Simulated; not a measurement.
**C₃H₁₀BN: single points with varied inputs**

Aim: run C₃H₁₀BN under a spread of inputs, and see what each costs and gives.

The runs use an electronic-structure code, Gaussian basis; the settings change from run to run.

**1. The molecule**

The structure was relaxed beforehand with PBE0-D4 in a triple-zeta def2 set.

SMILES `BNC(C)C`, 15 atoms, charge 0, spin multiplicity 1.

Atoms are counted from 1 here; the program's logs count them from 0.

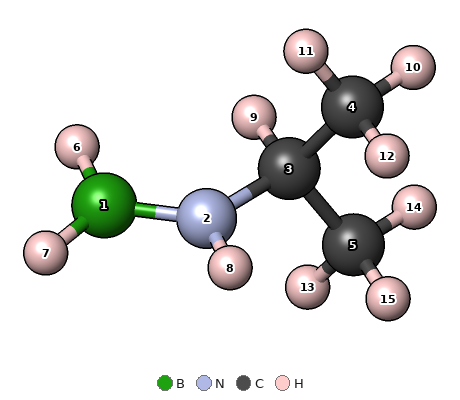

The structure; boron green, nitrogen light blue, carbon dark grey, hydrogen pink; atoms are numbered from 1 in the order of the file.

**2. rPW86-PBE/cc-pVDZ**

Set apart from the defaults: finite nuclei, rVV10 dispersion, high accuracy.

File in.yaml:

```yaml
crystal:
  periodic: [false, false, false]
  atoms:
    - {symbol: B, position_ang: [-1.514054, -1.528945, 0.793860]}
    - {symbol: N, position_ang: [-0.906048, -0.622908, -0.054926]}
    - {symbol: C, position_ang: [0.319643, 0.120459, 0.179059]}
    - {symbol: C, position_ang: [1.372205, -0.234110, -0.859788]}
    - {symbol: C, position_ang: [0.047260, 1.616484, 0.208373]}
    - {symbol: H, position_ang: [-1.007304, -1.759743, 1.855539]}
    - {symbol: H, position_ang: [-2.530786, -2.056633, 0.445193]}
    - {symbol: H, position_ang: [-1.327731, -0.422343, -0.951143]}
    - {symbol: H, position_ang: [0.676541, -0.192681, 1.164661]}
    - {symbol: H, position_ang: [2.305360, 0.300225, -0.667512]}
    - {symbol: H, position_ang: [1.577752, -1.305924, -0.853347]}
    - {symbol: H, position_ang: [1.032363, 0.041244, -1.863494]}
    - {symbol: H, position_ang: [-0.689665, 1.861071, 0.975293]}
    - {symbol: H, position_ang: [0.962815, 2.175551, 0.414697]}
    - {symbol: H, position_ang: [-0.340351, 1.957550, -0.757066]}
basis:
  gaussian: {orbitals: cc-pVDZ, nuclear_model: gaussian}
hamiltonian: {xc: {name: rPW86-PBE}, dispersion: rvv10}
accuracy: high
output: {forces: true}
```

The run is started by

```
> dft run in.yaml --threads 4 --pin off --events-out ev --progress --plain --max-ram 10444MiB
```

Standard output, shortened:

```text
Functional definition: rPW86-PBE+rVV10
  name "rPW86-PBE+rVV10"
  cite "Murray, Lee & Langreth, J. Chem. Theory Comput. 5, 2754 (2009) doi:10.1021/ct900365q"
  cite "Perdew, Burke & Ernzerhof, Phys. Rev. Lett. 77, 3865 (1996) doi:10.1103/PhysRevLett.77.3865"
  cite "Vydrov & Van Voorhis, J. Chem. Phys. 133, 244103 (2010) doi:10.1063/1.3521275"
  cite "Sabatini, Gorni & de Gironcoli, Phys. Rev. B 87, 041108(R) (2013) doi:10.1103/PhysRevB.87.041108"
  parent "pbe"
[...]
2999 factors; integrals over basis functions are off by at most 3.5e-9 eV
[...]
mean field -5450.08168208 eV, -200.2868076182 hartree, gradient 5.0e-8 eV, S^2 0.000000; 0 other end points of the search recorded, 0 dependent functions left out
[...]
reference -5450.08169657 eV, -200.2868081507 hartree; 20, 20 occupied and 100, 100 virtual orbitals, 2999 factors
Total energy: -5450.08169657 eV, -200.2868081507 hartree
Atom 0 at    -1.514054    -1.528945     0.793860 Å, force    -0.163017    -0.190801     0.144932 eV/Å
Atom 1 at    -0.906048    -0.622908    -0.054926 Å, force    -0.000461    -0.110603     0.193122 eV/Å
Atom 2 at     0.319643     0.120459     0.179059 Å, force     0.135727     0.136673    -0.073809 eV/Å
Atom 3 at     1.372205    -0.234110    -0.859788 Å, force    -0.043777    -0.005282     0.065888 eV/Å
Atom 4 at     0.047260     1.616484     0.208373 Å, force     0.005064    -0.075790     0.024080 eV/Å
Atom 5 at    -1.007304    -1.759743     1.855539 Å, force     0.153150    -0.059569     0.296168 eV/Å
Atom 6 at    -2.530786    -2.056633     0.445193 Å, force    -0.294896    -0.154124    -0.104084 eV/Å
Atom 7 at    -1.327731    -0.422343    -0.951143 Å, force    -0.240365     0.148981    -0.567929 eV/Å
Atom 8 at     0.676541    -0.192681     1.164661 Å, force     0.150558    -0.154436     0.456990 eV/Å
Atom 9 at     2.305360     0.300225    -0.667512 Å, force     0.442444     0.243554     0.073149 eV/Å
Atom 10 at     1.577752    -1.305924    -0.853347 Å, force     0.112743    -0.502191    -0.016102 eV/Å
Atom 11 at     1.032363     0.041244    -1.863494 Å, force    -0.145232     0.127070    -0.484643 eV/Å
Atom 12 at    -0.689665     1.861071     0.975293 Å, force    -0.346756     0.139740     0.354516 eV/Å
Atom 13 at     0.962815     2.175551     0.414697 Å, force     0.418231     0.276798     0.092168 eV/Å
Atom 14 at    -0.340351     1.957550    -0.757066 Å, force    -0.183413     0.179980    -0.454446 eV/Å
Dipole moment:     0.234200     0.316394    -0.268270 e Å
```

Run time: 22 s. Hardware: 4 threads of Arm Neoverse V2, shared host; peak memory 0.61 GiB.

Largest force 0.634 eV/Å, dipole 2.29 D.

**3. RPA/aug-pcseg-2**

Set apart from the defaults: atoms shaken by 0.08 Å.

File in.yaml:

```yaml
crystal:
  periodic: [false, false, false]
  atoms:
    - {symbol: B, position_ang: [-1.513763, -1.345759, 0.719153]}
    - {symbol: N, position_ang: [-0.888193, -0.659964, -0.083039]}
    - {symbol: C, position_ang: [0.483485, 0.173468, 0.336870]}
    - {symbol: C, position_ang: [1.323612, -0.331620, -0.953826]}
    - {symbol: C, position_ang: [0.000152, 1.721879, 0.192276]}
    - {symbol: H, position_ang: [-0.915418, -1.700060, 2.026126]}
    - {symbol: H, position_ang: [-2.419103, -2.192534, 0.457573]}
    - {symbol: H, position_ang: [-1.300393, -0.368764, -0.886114]}
    - {symbol: H, position_ang: [0.700558, -0.240676, 1.149403]}
    - {symbol: H, position_ang: [2.339913, 0.145301, -0.703239]}
    - {symbol: H, position_ang: [1.480611, -1.364006, -0.766855]}
    - {symbol: H, position_ang: [1.099682, -0.160132, -1.933913]}
    - {symbol: H, position_ang: [-0.737155, 1.821421, 0.981597]}
    - {symbol: H, position_ang: [0.915340, 2.105575, 0.422252]}
    - {symbol: H, position_ang: [-0.281642, 1.861330, -0.787520]}
basis:
  gaussian: {orbitals: aug-pcseg-2}
hamiltonian: {xc: {name: HF}}
correlation: {method: rpa}
```

The command is unchanged.

Standard output:

```text
Functional definition: HF
  name "HF"
  cite "Fock, Z. Phys. 61, 126 (1930) doi:10.1007/BF01340294"
  parent pbe
  exchange = exact_x
  correlation = 0
2717 factors; integrals over basis functions are off by at most 9.4e-4 eV
mean field evaluation 1: about -5395.6679 eV, gradient 4.8e1 eV
mean field evaluation 2: about -5395.8580 eV, gradient 4.8e1 eV
mean field evaluation 4: about -5401.4909 eV, gradient 5.6e0 eV
mean field evaluation 8: about -5401.5874 eV, gradient 1.3e-3 eV
mean field -5401.58741202 eV, -198.5046760641 hartree, gradient 1.2e-6 eV, S^2 0.000000; 0 other end points of the search recorded, 0 dependent functions left out
5 core orbitals not correlated: weight in the atoms' cores, before any rotation towards them, 1.000 or more for the frozen orbitals, at most 0.000 for the correlated occupied ones
reference -5401.58741202 eV, -198.5046760641 hartree; 15, 15 occupied and 440, 440 virtual orbitals, 2717 factors
Total energy: -5430.41196365 eV, -199.5639587988 hartree
```

Run time: 21 s. Hardware: 4 threads of Arm Neoverse V2, shared host; peak memory 3.2 GiB.

**4. BCCD(T)/6-31G**

Set apart from the defaults: multiplicity 3, atoms shaken by 0.03 Å.

File in.yaml:

```yaml
crystal:
  periodic: [false, false, false]
  atoms:
    - {symbol: B, position_ang: [-1.540346, -1.531750, 0.784675]}
    - {symbol: N, position_ang: [-0.947282, -0.601927, -0.097237]}
    - {symbol: C, position_ang: [0.288179, 0.177732, 0.216389]}
    - {symbol: C, position_ang: [1.337506, -0.254043, -0.848740]}
    - {symbol: C, position_ang: [0.087219, 1.589843, 0.151574]}
    - {symbol: H, position_ang: [-0.980240, -1.726907, 1.825619]}
    - {symbol: H, position_ang: [-2.512987, -2.041886, 0.404531]}
    - {symbol: H, position_ang: [-1.382681, -0.424027, -0.956473]}
    - {symbol: H, position_ang: [0.667735, -0.248356, 1.160634]}
    - {symbol: H, position_ang: [2.293843, 0.256737, -0.686595]}
    - {symbol: H, position_ang: [1.586086, -1.246574, -0.805640]}
    - {symbol: H, position_ang: [1.054848, 0.057888, -1.842762]}
    - {symbol: H, position_ang: [-0.655404, 1.812231, 1.015779]}
    - {symbol: H, position_ang: [0.961218, 2.189681, 0.446516]}
    - {symbol: H, position_ang: [-0.336468, 1.958052, -0.781871]}
basis:
  gaussian: {orbitals: 6-31G}
magnetization: {spin_polarized: true, initial_magnetization: 2}
hamiltonian: {xc: {name: HF}}
correlation: {method: bccd_t}
```

Same command.

Standard output, shortened:

```text
Functional definition: HF
  name "HF"
  cite "Fock, Z. Phys. 61, 126 (1930) doi:10.1007/BF01340294"
  parent pbe
[...]
959 factors; integrals over basis functions are off by at most 2.2e-4 eV
[...]
mean field -5396.09124792 eV, -198.3026957592 hartree, gradient 2.3e-6 eV, S^2 2.023463; 4 other end points of the search recorded, 0 dependent functions left out
determinant -5396.09124792 eV, -198.3026957592 hartree, with singles and doubles -5408.87288412 eV, -198.7724122257 hartree
determinant -5393.51112265 eV, -198.2078779041 hartree, with singles and doubles -5406.89892871 eV, -198.6998707024 hartree
determinant -5393.10343305 eV, -198.1928955876 hartree, with singles and doubles -5405.97766085 eV, -198.6660147331 hartree
5 core orbitals not correlated: weight in the atoms' cores, before any rotation towards them, 1.000 or more for the frozen orbitals, at most 0.000 for the correlated occupied ones
reference -5396.09124792 eV, -198.3026957592 hartree; 16, 14 occupied and 44, 46 virtual orbitals, 959 factors
second order -10.99119486 eV of doubles, -0.00000000 eV of singles
cycle   1  -12.76636958 eV  change    1.5e-2 eV  update   3.8e-3
[...]
cycle   9  -12.76494714 eV  change    3.2e-5 eV  update   3.5e-5
perturbative correction -0.29695344 eV, -0.0109128377 hartree
Total energy: -5409.15314851 eV, -198.7827117519 hartree
```

Wall time 7 s (4 threads of Arm Neoverse V2, shared host); peak memory 0.49 GiB.

⟨S²⟩ 2.023.

**5. rPW86-PBE/cc-pVTZ-DK**

Set apart from the defaults: charge -1, multiplicity 2, atoms shaken by 0.15 Å, rVV10 dispersion.

File in.yaml:

```yaml
crystal:
  periodic: [false, false, false]
  atoms:
    - {symbol: B, position_ang: [-1.728559, -1.505434, 0.320715]}
    - {symbol: N, position_ang: [-1.063274, -0.688559, -0.010575]}
    - {symbol: C, position_ang: [0.274511, 0.249807, 0.118718]}
    - {symbol: C, position_ang: [1.364662, -0.301475, -1.014642]}
    - {symbol: C, position_ang: [0.058493, 1.744162, 0.465454]}
    - {symbol: H, position_ang: [-0.796566, -1.794612, 1.804244]}
    - {symbol: H, position_ang: [-2.628443, -2.348353, 0.388176]}
    - {symbol: H, position_ang: [-1.588353, -0.212717, -1.082265]}
    - {symbol: H, position_ang: [0.769218, -0.239411, 1.073497]}
    - {symbol: H, position_ang: [2.583645, 0.067523, -0.551131]}
    - {symbol: H, position_ang: [1.804056, -1.269962, -0.832427]}
    - {symbol: H, position_ang: [1.168178, 0.060110, -2.110108]}
    - {symbol: H, position_ang: [-0.519076, 1.812795, 0.866937]}
    - {symbol: H, position_ang: [1.040830, 2.250469, 0.552600]}
    - {symbol: H, position_ang: [-0.697652, 1.875966, -0.545980]}
basis:
  gaussian: {orbitals: cc-pVTZ-DK}
total_charge: -1
magnetization: {spin_polarized: true, initial_magnetization: 1}
hamiltonian: {xc: {name: rPW86-PBE}, dispersion: rvv10}
output: {forces: true}
```

The command is unchanged.

Standard output, shortened:

```text
Functional definition: rPW86-PBE+rVV10
  name "rPW86-PBE+rVV10"
  cite "Murray, Lee & Langreth, J. Chem. Theory Comput. 5, 2754 (2009) doi:10.1021/ct900365q"
  cite "Perdew, Burke & Ernzerhof, Phys. Rev. Lett. 77, 3865 (1996) doi:10.1103/PhysRevLett.77.3865"
  cite "Vydrov & Van Voorhis, J. Chem. Phys. 133, 244103 (2010) doi:10.1063/1.3521275"
  cite "Sabatini, Gorni & de Gironcoli, Phys. Rev. B 87, 041108(R) (2013) doi:10.1103/PhysRevB.87.041108"
  parent "pbe"
[...]
1486 factors; their error is unknown
[...]
mean field -5439.05797800 eV, -199.8816939657 hartree, gradient 1.2e-5 eV, S^2 0.752228; 5 other end points of the search recorded, 0 dependent functions left out
[...]
reference -5439.05811528 eV, -199.8816990104 hartree; 21, 20 occupied and 269, 270 virtual orbitals, 1486 factors
Total energy: -5439.05811528 eV, -199.8816990104 hartree
Relativity: scalar
[...]
Atom 5 at    -0.796566    -1.794612     1.804244 Å, force    -0.769821    -0.508307    -0.357505 eV/Å
Atom 6 at    -2.628443    -2.348353     0.388176 Å, force     0.381919     1.023878    -0.790832 eV/Å
Atom 7 at    -1.588353    -0.212717    -1.082265 Å, force     0.711197     0.648355    -0.080106 eV/Å
Atom 8 at     0.769218    -0.239411     1.073497 Å, force    -1.151422     0.444994    -1.285265 eV/Å
Atom 9 at     2.583645     0.067523    -0.551131 Å, force    -2.700356     0.581096    -1.197732 eV/Å
Atom 10 at     1.804056    -1.269962    -0.832427 Å, force    -1.468861    -1.211982    -0.430272 eV/Å
Atom 11 at     1.168178     0.060110    -2.110108 Å, force     0.457780    -0.833450     1.891350 eV/Å
Atom 12 at    -0.519076     1.812795     0.866937 Å, force   -35.002573     4.623118    27.392374 eV/Å
Atom 13 at     1.040830     2.250469     0.552600 Å, force    -0.997527     0.057344    -0.057114 eV/Å
Atom 14 at    -0.697652     1.875966    -0.545980 Å, force     1.823457     1.014697     0.598716 eV/Å
Dipole moment:     0.601427     0.542286    -0.222736 e Å
```

Run time: 21 s. Hardware: 4 threads of Arm Neoverse V2, shared host; peak memory 0.78 GiB.

Largest force 45.160 eV/Å, ⟨S²⟩ 0.752.

(Continued in part 2 of 2.)
